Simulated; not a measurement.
BF3: single-point calculation

System: BF3.
Method: RKS B2PLYP (frozen core)/def2-TZVPP.

The geometry comes from this level: PBE0-D4/def2-TZVP.

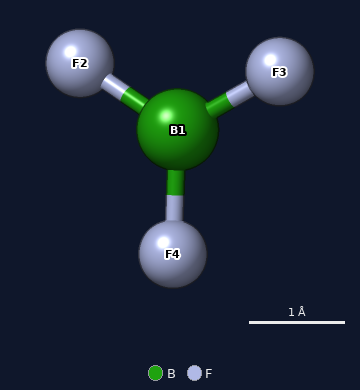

*The structure (ball-and-stick view, seen at a tilt; atoms are numbered from 1 in the order of the input).*

Bond lengths as drawn: B–F 1.31 Å.

### The input
```yaml
crystal:
  periodic: [false, false, false]
  atoms:
    - {symbol: B, position_ang: [-0.261416, 0.157285, -1.049328]}
    - {symbol: F, position_ang: [0.391344, -0.932123, -1.375278]}
    - {symbol: F, position_ang: [-1.534362, 0.091638, -0.742007]}
    - {symbol: F, position_ang: [0.358778, 1.312342, -1.030684]}
basis:
  gaussian: {orbitals: def2-TZVPP}
hamiltonian: {xc: {name: B2PLYP}}
```

Launched with:
```bash
dft run in.yaml --threads 4 --pin off --events-out ev --progress --plain --max-ram 9574MiB
```

### Log
```
Functional definition: B2PLYP
  name "B2PLYP"
  cite "Grimme, J. Chem. Phys. 124, 034108 (2006) doi:10.1063/1.2148954"
  cite "Becke, Phys. Rev. A 38, 3098 (1988) doi:10.1103/PhysRevA.38.3098"
  cite "Lee, Yang & Parr, Phys. Rev. B 37, 785 (1988) doi:10.1103/PhysRevB.37.785"
  parameter a = 0.53
  parameter c = 0.27
  exchange = (1 - a)*b88_x + a*exact_x
  correlation = (1 - c)*lyp_c + c*(mp2_os + mp2_ss)
829 factors; integrals over basis functions are off by at most 1.7e-3 eV
mean field evaluation 1: about -8821.4162 eV, gradient 4.3e1 eV
mean field evaluation 2: about -8821.4176 eV, gradient 4.3e1 eV
mean field evaluation 4: about -8823.8436 eV, gradient 6.9e-1 eV
mean field evaluation 8: about -8823.8452 eV, gradient 5.1e-3 eV
mean field -8823.84523972 eV, -324.2703315424 hartree, gradient 3.6e-6 eV, S^2 0.000000; 0 other end points of the search recorded, 0 dependent functions left out
4 core orbitals not correlated: weight in the atoms' cores, before any rotation towards them, 1.000 or more for the frozen orbitals, at most 0.000 for the correlated occupied ones
reference -8823.84534716 eV, -324.2703354911 hartree; 12, 12 occupied and 108, 108 virtual orbitals, 829 factors
second order -26.73891988 eV of doubles, -0.00000000 eV of singles
Total energy: -8831.06485553 eV, -324.5356475300 hartree
```

### Summary

```json
{"quantity": "outcome", "value": "converged"}
{"quantity": "total energy", "value": "−8831.0649 eV"}
{"quantity": "mean-field energy", "value": "−8823.8453 eV"}
{"quantity": "SCF solution under orbital rotations", "value": "stable"}
{"quantity": "hardware", "value": "4 threads of Arm Neoverse V1, 23 GiB of memory available, shared host"}
{"quantity": "wall time", "value": "0.9 s (CPU time 3 s)"}
{"quantity": "peak memory", "value": "0.43 GiB"}
```
